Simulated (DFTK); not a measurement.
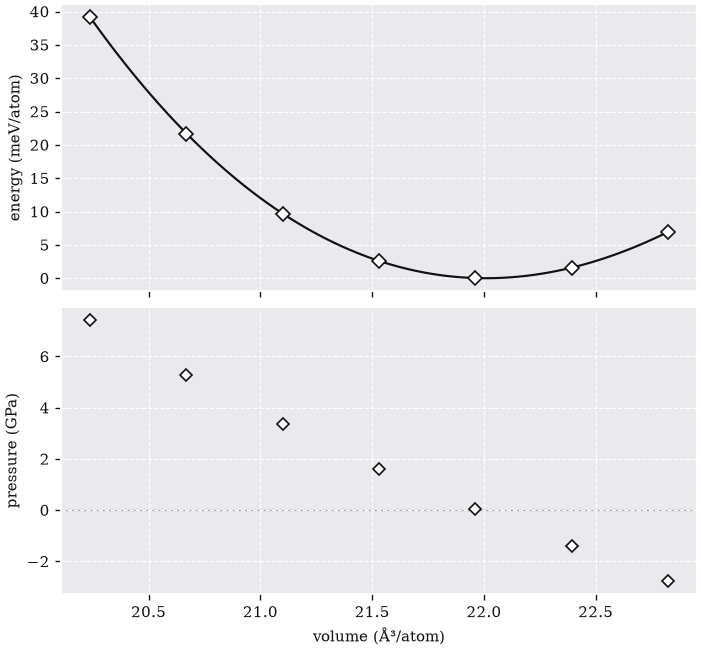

The figure shows the energy and pressure against volume for As, space group R-3m (No. 166).

Cell as given: a = 4.131 Å, b = 4.131 Å, c = 4.131 Å, α = 54.17°, β = 54.17°, γ = 54.17°; 2 atoms.

Calculation (DFTK 0.8.2): plane-wave DFT, no spin polarisation; energies at scaled volumes of the given cell, shape and fractions fixed, counted from the fit's minimum, third-order Birch-Murnaghan fit. Level: r2SCAN.

k mesh 5×5×5; occupations Fermi–Dirac; smearing width 0.05 eV; potentials own sr r2scan nc; wave cutoff 1225 eV.

The numbers behind the figure:

| volume (Å³/atom) | energy (meV/atom) | pressure (GPa) |
| --- | --- | --- |
| 20.24 | 39.13 | 7.42 |
| 20.67 | 21.67 | 5.28 |
| 21.10 | 9.68 | 3.35 |
| 21.53 | 2.64 | 1.61 |
| 21.96 | 0.06 | 0.04 |
| 22.39 | 1.51 | −1.39 |
| 22.82 | 6.97 | −2.77 |

Note: shape and atomic fractions are frozen while scaling, which makes layered, chain and framework solids too stiff.

Run time: the r2SCAN equation of state behind this (2 atoms in its input) needed 23 min of wall time on one thread of AMD EPYC 9R45 (Zen 5). The command was `julia --threads=1 run.jl`. The host was shared with other jobs, which can slow a run.
